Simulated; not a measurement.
# Optical response of a layer of SiF4 (model structure), part 2 of 2

A sheet has no bulk dielectric constant, so the results for SiF4 (model structure) are given per area. The structure is a model built here, which may or may not match a known phase.

DFT, PBE, plane-wave PAW, default files, scalar-relativistic, independent-particle optical response without local fields.

So far: Starting point; Relaxation.

## (3) Ground state and bands

First the ground state: is it a metal or has it a gap?

This step: DFT, PBE, plane-wave PAW, default files, scalar-relativistic, ground state.

The cell differs from the one that the last finished run ended in (c 30.801 → 18.190 Å).

File input.yaml:

```yaml
crystal:
  lattice:
    - [3.6059301811, 0.0, 0.0]
    - [3.6059301811, 3.6059301811, 0.0]
    - [0.0, 0.0, 18.19]
  atoms:
    - { symbol: Si, position: [0.0, 0.0, 0.5] }
    - { symbol: F, position: [0.5, 0.5, 0.5] }
    - { symbol: F, position: [0.5, 0.0, 0.5] }
    - { symbol: F, position: [0.0, 0.0, 0.5876694893] }
    - { symbol: F, position: [0.0, 0.0, 0.4123305107] }
kpoints:
  mp_grid: { grid: [10, 10, 1] }
  band_path:
    path: [[0.5, 0.0, 0.0], [0.0, 0.0, 0.0], [0.5, 0.5, 0.0], [0.5, 0.0, 0.0]]
    npoints: 20
scf:
  occupations: { method: fermi_dirac, width: 0.05 }
  n_extra_bands: 9
hamiltonian:
  xc: pbe
  pseudopotentials: { kind: paw }
output:
  forces: true
  stress: true
  populations: true
  write_bands: true
```

Run with:

```
dft run input.yaml --threads 4 --pin off --max-ram 8192MiB --backend cpu --events-out ev --progress --plain --runs-dir out
```

Numbers of over 12 decimals in the logs are rounded to 6 here.

What it wrote:

```text
[...]
Crystal: 5 atoms, lattice volume = 236.520 Å³
Basis set: ecut = 420 eV, 4581 PW (Γ), exchange–correlation on 50×72×250 points (8 copies of the dense FFT grid, shifted against one another)
Bands: 25, of which v1, the nominal top of the filled ones, is band 16 counted from 1 (15 counted from 0)
Symmetry: 16 space group operations
[...]
k-points: 21 of 100
[...]
SCF iter   1: F=—  HF=-3872.843968 eV  |F-HF|=—  |Δ(HF+E_count)|=         —  Δρ=1.82e-3  dr2=5.89e-3  ethr=1.77e-3  ⟨swp⟩=7.1  Hψ=3113  notcnv=0  defer=23
[...]
SCF iter   6: F=-3872.844189 eV  HF=-3872.844189 eV  |F-HF|=3.36e-8  |Δ(HF+E_count)|=   2.35e-6  Δρ=4.18e-6  dr2=1.95e-8  ethr=3.13e-10  ⟨swp⟩=15.3  Hψ=3551  notcnv=0
SCF 1 converged in 6 iterations: F = -3872.844189 eV  dr2 = 1.95e-8
[...]
NSCF: frozen V_eff on 61 k-points
SCF converged after 6 iterations
Free energy (F): -3872.844189 eV
[...]
Internal energy: -3872.844189 eV  (E = F + TS)
E sigma→0 (E₀):  -3872.844189 eV
Fermi energy:    -4.461070 eV
[...]
--- Forces (eV/Å), atoms counted from 1 ---
  atom   1  Si     0.00000000     0.00000000     0.00000000
  atom   2  F     -0.00000000     0.00000000     0.00000000
  atom   3  F      0.00000000    -0.00000000     0.00000000
  atom   4  F      0.00000000     0.00000000    -0.00121592
  atom   5  F      0.00000000     0.00000000     0.00121592
  max |Σ_I F_I| component: 4.58e-29 eV/Å
--- Stress (GPa, compression-positive) ---
       -0.008082       0.000000       0.000000
        0.000000      -0.008082       0.000000
        0.000000       0.000000      -0.003187
  P = ⅓ Tr σ = -0.0064 GPa (-0.064 kbar)
--- Band table (eV; the first three rows and the last of 21) ---
  k-point 0: bands = [... 12 lower, -8.8968, -8.8968, -8.2618, -8.2618, -1.1486, 2.0910, 2.1733, 2.9803, ... 5 higher]
  k-point 1: bands = [... 12 lower, -8.8934, -8.7074, -8.3256, -8.2612, -0.9689, 2.1995, 2.2827, 3.0975, ... 5 higher]
  k-point 2: bands = [... 12 lower, -8.8842, -8.4845, -8.4021, -8.2593, -0.4641, 2.5262, 2.6090, 3.4452, ... 5 higher]
  k-point 20: bands = [... 12 lower, -9.0810, -9.0810, -7.9369, -7.9369, 2.9641, 2.9641, 4.4886, 5.4640, ... 5 higher]
--- Löwdin populations: 5 sites ---
  site symbol       q [e]
     0     Si      2.0322
     1      F      7.4029
     2      F      7.4029
     3      F      7.4454
     4      F      7.4454
  spilling = 0.008472 (of n_electrons = 32.000000)
```

Run time: 2 s. Hardware: 4 threads of Intel Xeon 6975P-C (Granite Rapids), shared host; peak memory 0.64 GiB.

Reading the cycles: dr2 is the Hartree energy of the density residual (eV), the measure of convergence; HF is the Harris–Foulkes estimate of the energy, which meets the free energy F at convergence.

Read-outs, printed or worked out from the files:

```
free energy                  : -3872.8442 eV
Fermi energy                 : -4.461 eV
gap by band count            : 6.788 eV
electrons                    : 32
symmetry operations          : 16
gap on the k-mesh            : 6.788 eV
gap on the path              : 6.788 eV
least direct gap on the path : 7.113 eV
```

There is a gap, 6.79 eV on the path, so no carriers' term is needed.

The electronic bands at the labelled points (eV, zero at the Fermi level; v1 is the highest filled band, c1 the lowest empty one):

```csv
point,v4,v3,v2,v1,c1,c2,c3,c4
M,-4.62,-4.62,-3.48,-3.48,7.42,7.42,8.95,9.93
Γ,-4.44,-4.44,-3.80,-3.80,3.31,6.55,6.63,7.44
X,-4.41,-4.40,-3.79,-3.50,6.09,8.03,9.00,9.08
M,-4.62,-4.62,-3.48,-3.48,7.42,7.42,8.95,9.93
```

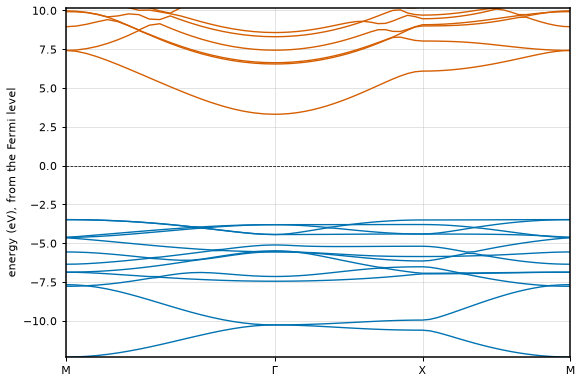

Electronic bands along the path; lines of filled and empty bands in two colours.

## (4) Spectrum

With the density converged, the vertical transitions are summed over the zone.

This step: DFT, PBE, plane-wave PAW, default files, scalar-relativistic, independent-particle optical response without local fields.

input.yaml, the sections that differ from step 3:

```yaml
kpoints:
  mp_grid: { grid: [10, 10, 1] }
scf:
  occupations: { method: fixed }
output:
  optics:
    e_range: [0, 10]
    de: 0.05
    sigma: 0.1
    nscf_kmesh: { grid: [14, 14, 1] }
    bands: { spectra_wanted_up_to: 10 }
# crystal, hamiltonian: as in step 3
```

What it wrote:

```text
[...]
Crystal: 5 atoms, lattice volume = 236.520 Å³
Basis set: ecut = 420 eV, 4581 PW (Γ)
Bands: 21, of which v1, the nominal top of the filled ones, is band 16 counted from 1 (15 counted from 0)
Symmetry: 16 space group operations
[...]
k-points: 21 of 100
[...]
SCF iter   1: F=—  HF=-3872.844715 eV  |F-HF|=—  |Δ(HF+E_count)|=         —  Δρ=1.81e-3  dr2=5.77e-3  ethr=1.77e-3  ⟨swp⟩=5.2  Hψ=2306  notcnv=0  defer=52
[...]
SCF iter   9: F=-3872.845156 eV  HF=-3872.845156 eV  |F-HF|=3.18e-12  |Δ(HF+E_count)|=  2.27e-12  Δρ=1.37e-8  dr2=1.64e-13  ethr=1.00e-12  ⟨swp⟩=11.7  Hψ=2057  notcnv=0
SCF 1 converged in 9 iterations: F = -3872.845156 eV  dr2 = 1.64e-13
[...]
output.optics: what the bands over the 27 summed would add to eps1, eps2 and the energy-loss function is held between a lower and an upper bound (12 Lanczos steps). eps1, eps2 and their loss function (loss_summed_bands) are given on every row as the summed bands alone make them. Along an axis, on a row where the two bounds hold the loss function to about 1 % of the greater of itself and 0.5 % of |1/eps|, its cell (loss_completed) is given, with the completed eps1 and eps2 that it is formed of (a cell that is left empty reads nan in the table and null in the record). The two bounds hold it so along every axis on all 201 rows up to 10.000 eV. [rest of the remark cut]
SCF converged after 9 iterations
Free energy (F): -3872.845156 eV
[...]
Internal energy: -3872.845156 eV  (E = F + TS)
E sigma→0 (E₀):  -3872.845156 eV
Fermi energy:    -7.937015 eV
[...]
--- Band table (eV; the first three rows and the last of 21) ---
  k-point 0: bands = [... 12 lower, -8.8968, -8.8968, -8.2618, -8.2618, -1.1490, 2.0859, 2.1600, 2.9008, ... 1 higher]
  k-point 1: bands = [... 12 lower, -8.8934, -8.7075, -8.3256, -8.2613, -0.9693, 2.1944, 2.2696, 3.0176, ... 1 higher]
  k-point 2: bands = [... 12 lower, -8.8843, -8.4846, -8.4022, -8.2594, -0.4645, 2.5213, 2.5964, 3.3646, ... 1 higher]
  k-point 20: bands = [... 12 lower, -9.0810, -9.0810, -7.9370, -7.9370, 2.9639, 2.9639, 4.4884, 5.4575, ... 1 higher]
```

Elapsed: 7.4 s, on 4 threads; peak memory 0.84 GiB; 28 s of CPU time.

Read-outs, printed or worked out from the files:

| Item | Value |
| --- | --- |
| static polarisability along x | 0.3978 Å |
| onset (0.5 % absorbance, or the direct gap if higher) | 7.113 eV |
| strongest absorbance peak | 9.875 eV |
| peak absorbance | 2.257 % |
| least direct gap on the mesh | 7.113 eV |
| bands summed | 27 |
| spectra valid up to | 14.50 eV |
| program's estimate of the k-sum error in Im epsilon | 0.14 % |
| electrons in the f-sum | 5.342 |

Absorbance of the free sheet, E ∥ x or y against photon energy; read off at these points:

```csv
photon energy (eV),"absorbance of the free sheet, E ∥ x or y (%)"
6.50,0
7.00,0.0561
7.30,0.990
7.50,0.950
8.00,0.862
8.50,0.797
9.00,1.76
9.50,1.85
9.90,2.24
10.00,2.00
```

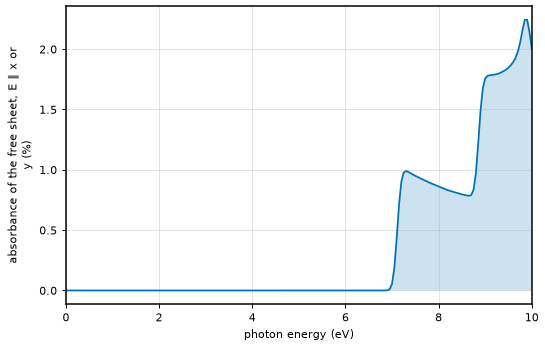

Absorbance of the free sheet, E ∥ x or y against photon energy.

The Im polarisability per area, E ∥ x or y has structure finer than the step of the table below, so its rows give means over 1 eV, whole bins alone (the curve runs from 0 to 10 eV). Peaks (eV: height): 7.3: 0.215, 9.8: 0.366.

Im polarisability per area, E ∥ x or y against photon energy; means over each step:

```csv
photon energy (eV),"Im polarisability per area, E ∥ x or y (Å)"
6,0
7,0.0832
8,0.172
9,0.252
```

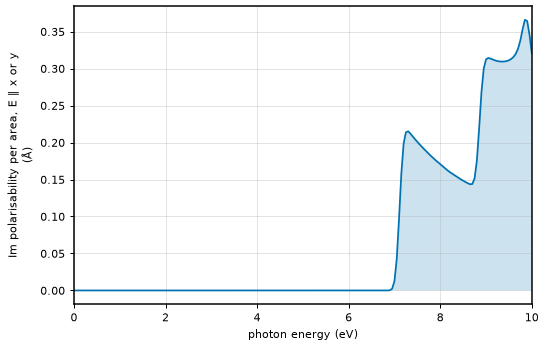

Im polarisability per area, E ∥ x or y, plotted against photon energy.

Re polarisability per area, E ∥ x or y against photon energy:

```csv
photon energy (eV),"Re polarisability per area, E ∥ x or y (Å)"
0.0,0.398
0.5,0.398
1.0,0.400
1.5,0.402
2.0,0.406
2.5,0.410
3.0,0.416
3.5,0.424
4.0,0.433
4.5,0.444
5.0,0.459
5.5,0.478
6.0,0.505
6.5,0.548
7.0,0.681
7.5,0.568
8.0,0.534
8.5,0.565
9.0,0.621
9.5,0.532
10.0,0.417
```

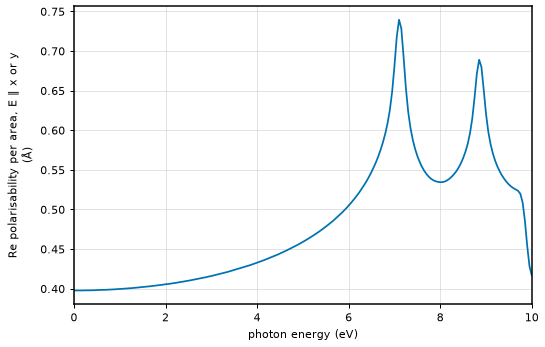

Re polarisability per area, E ∥ x or y, plotted against photon energy.

## (5) Static response with local fields

Perturbation theory gives the static response with local fields and the functional's kernel, and it needs no empty bands.

This step: DFT, PBE, plane-wave PAW, default files, scalar-relativistic, static field response by perturbation theory with local fields.

input.yaml, the sections that differ from step 4:

```yaml
crystal:
  lattice:
    - [3.6059301811, 0.0, 0.0]
    - [3.6059301811, 3.6059301811, 0.0]
    - [0.0, 0.0, 18.19]
  atoms:
    - { symbol: Si, position: [0.0, 0.0, 0.5] }
    - { symbol: F, position: [0.5, 0.5, 0.5] }
    - { symbol: F, position: [0.5, 0.0, 0.5] }
    - { symbol: F, position: [0.0, 0.0, 0.5876694893] }
    - { symbol: F, position: [0.0, 0.0, 0.4123305107] }
  periodic: [true, true, false]
dielectric: {}
# kpoints, scf, hamiltonian: as in step 4
# output: removed
```

What it wrote:

```text
[...]
Warning: crystal.symmetry: narrowed to the stabiliser of the run's FFT grids — unitary ops 16 → 8. A dielectric: run reduces its k-points by its symmetry operations and, unless it solves one direction alone, fills in the field directions that it does not solve by them, which is exact only for operations that map its FFT grids onto themselves: under any other, a row that it fills in would bear another direction's share of the grids' error, or an atom's Born charges a like atom's. Excluded: 8 operations. The run can therefore solve more perturbations, solve them on more k-points, or both, and cost more. [rest of the remark cut]
[...]
Crystal: 5 atoms, lattice volume = 392.407 Å³
Basis set: ecut = 420 eV, 7597 PW (Γ), exchange–correlation on 50×100×432 points (8 copies of the dense FFT grid, shifted against one another)
Bands: 21, of which v1, the nominal top of the filled ones, is band 16 counted from 1 (15 counted from 0)
Symmetry: 16 space group operations
k-points: 36 of 100 (irreducible under 2 space group operations, time reversal used)
[...]
SCF iter   1: F=—  HF=-3872.844605 eV  |F-HF|=—  |Δ(HF+E_count)|=         —  Δρ=1.40e-3  dr2=5.69e-3  ethr=1.77e-3  ⟨swp⟩=6.2  Hψ=4502  notcnv=0  defer=81
[...]
SCF iter   8: F=-3872.844127 eV  HF=-3872.844127 eV  |F-HF|=3.91e-10  |Δ(HF+E_count)|=  4.47e-10  Δρ=1.82e-7  dr2=4.45e-11  ethr=1.00e-12  ⟨swp⟩=15.4  Hψ=5291  notcnv=0
SCF 1 converged in 8 iterations: F = -3872.844127 eV  dr2 = 4.45e-11
[...]
DFPT response loops at Γ: preconditioner auto → none (the input reference at scf.mixing.eps_inf says where Resta's filter doesn't serve); β = 0.50; Broyden in place of MSR1
SCF converged after 8 iterations
Free energy (F): -3872.844127 eV
[...]
Internal energy: -3872.844127 eV  (E = F + TS)
E sigma→0 (E₀):  -3872.844127 eV
Fermi energy:    -10.656986 eV
[...]
--- Band table (eV; the first three rows and the last of 36) ---
  k-point 0: bands = [... 12 lower, -11.6168, -11.6168, -10.9818, -10.9818, -3.8685, -0.6423 (-0.6425°), -0.5316 (-0.5320°), 0.2959, ... 1 higher]
  k-point 1: bands = [... 12 lower, -11.6134, -11.4274, -11.0455, -10.9812, -3.6889, -0.5335 (-0.5337°), -0.4222 (-0.4226°), 0.4127, ... 1 higher]
  k-point 2: bands = [... 12 lower, -11.6042, -11.2045, -11.1221, -10.9794, -3.1841, -0.2059 (-0.2062°), -0.0966 (-0.0969°), 0.7603, ... 1 higher]
  k-point 35: bands = [... 12 lower, -11.5870, -11.5799, -10.9728, -10.6780, -1.0885, 0.8506, 1.8261 (1.8261°), 1.8971, ... 1 higher]
  ° read free of the cell's end (the report's vacuum.weakly_bound_levels)
--- Dielectric response (ions clamped): 2 representative field directions + reference, on 36 of 100 k-points (Σ response iterations 15) ---
  ε∞ (high-frequency dielectric tensor):
        1.157429     0.000000     0.000000
       -0.000000     1.157429     0.000000
        0.000000     0.000000     1.077018
  α∞ (the layer's polarisability for a field applied outside it; Å, Gaussian; ε∞ is over the cell's 30.179 Å):
        0.378075     0.000000     0.000000
       -0.000000     0.378075     0.000000
        0.000000     0.000000     0.184964
  Born effective charges Z* (e; rows j = field, columns β = displacement):
    site 0:
         4.19299    0.00000    0.00000
         0.00000    4.19299   -0.00000
         0.00000    0.00000    1.55922
    site 1:
        -0.57365   -0.00000    0.00000
        -0.00000   -2.24052   -0.00000
         0.00000    0.00000   -0.26605
    site 2:
        -2.24052    0.00000    0.00000
         0.00000   -0.57365   -0.00000
         0.00000    0.00000   -0.26605
    site 3:
        -0.68941   -0.00000   -0.00000
         0.00000   -0.68941   -0.00000
         0.00000    0.00000   -0.51356
    site 4:
        -0.68941    0.00000    0.00000
        -0.00000   -0.68941    0.00000
         0.00000    0.00000   -0.51356
  Z* charge neutrality: 3.181e-5 e pre-enforcement
  k-mesh period / interband length: 30.2 Å / 0.70 Å = 43.29 at k = (0.0000, 0.0000, 0.0000), direct gap 7.113 eV — 14 or more, which is no proof of convergence; an axis of the mesh has one division: compare the results on two meshes, or along an axis of vacuum in a longer cell
```

Elapsed: 17 s, on 4 threads; peak memory 1.6 GiB.

This step gave:

```
static polarisability along x : 0.3781 Å
```

Polarisability per area with local fields (Å):

```
0.3781 0.0000 0.0000
0.0000 0.3781 0.0000
0.0000 0.0000 0.1850
```

Diagonal elements. Born, by row:

```csv
atom,Z*xx (e),Z*yy (e),Z*zz (e)
Si1,4.193,4.193,1.559
F2,-0.574,-2.241,-0.266
F3,-2.241,-0.574,-0.266
F4,-0.689,-0.689,-0.514
F5,-0.689,-0.689,-0.514
```

The principal values of the polarisability per area with local fields are 0.1850, 0.3781 and 0.3781 Å.

## (6) Outcome

```json
{
 "gap on the path": "6.79 eV",
 "least direct gap on the path": "7.11 eV",
 "static polarisability along x": "0.398 Å",
 "onset (0.5 % absorbance, or the direct gap if higher)": "7.11 eV",
 "strongest absorbance peak": "9.88 eV",
 "peak absorbance": "2.26 %",
 "static polarisability along x (static response with local fields)": "0.378 Å"
}
```

In words: At this level (PBE, independent particles) the SiF4 sheet has a static in-plane polarisability of 0.40 Å (0.38 Å with local fields) and absorbs 0.0 % of green light at normal incidence. The gap is indirect (6.79 eV), so absorption without phonons can begin only at the direct gap of 7.11 eV. In the base run the highest peak of the absorbance is 2.3 % of normally incident light, at 9.88 eV (E ∥ x, up to 10 eV). With local fields and the functional's kernel the static response is 0.378 against 0.398 for independent particles (-5 %). In the base spectrum excitons and phonon-assisted transitions are missing, and so are local fields; PBE gaps are as a rule too small, which pulls the onset down and the polarisability up. In the base run ε includes the program's bounded estimate of what the bands above those summed add. In the base run the cell is 18.2 Å high, and the in-plane polarisability is (ε − 1) times that height over 4π; a run in another cell uses its own height.

[Logs are printed without paths, hosts, clocks, repeated set-up lines and the standing remarks that a program may print on its own settings, such as how far it seeks lower states.]

[Hosts, paths, dates, database ids (printed as entryN), source tags and the programs' standing remarks are cut or masked in the printed files.]
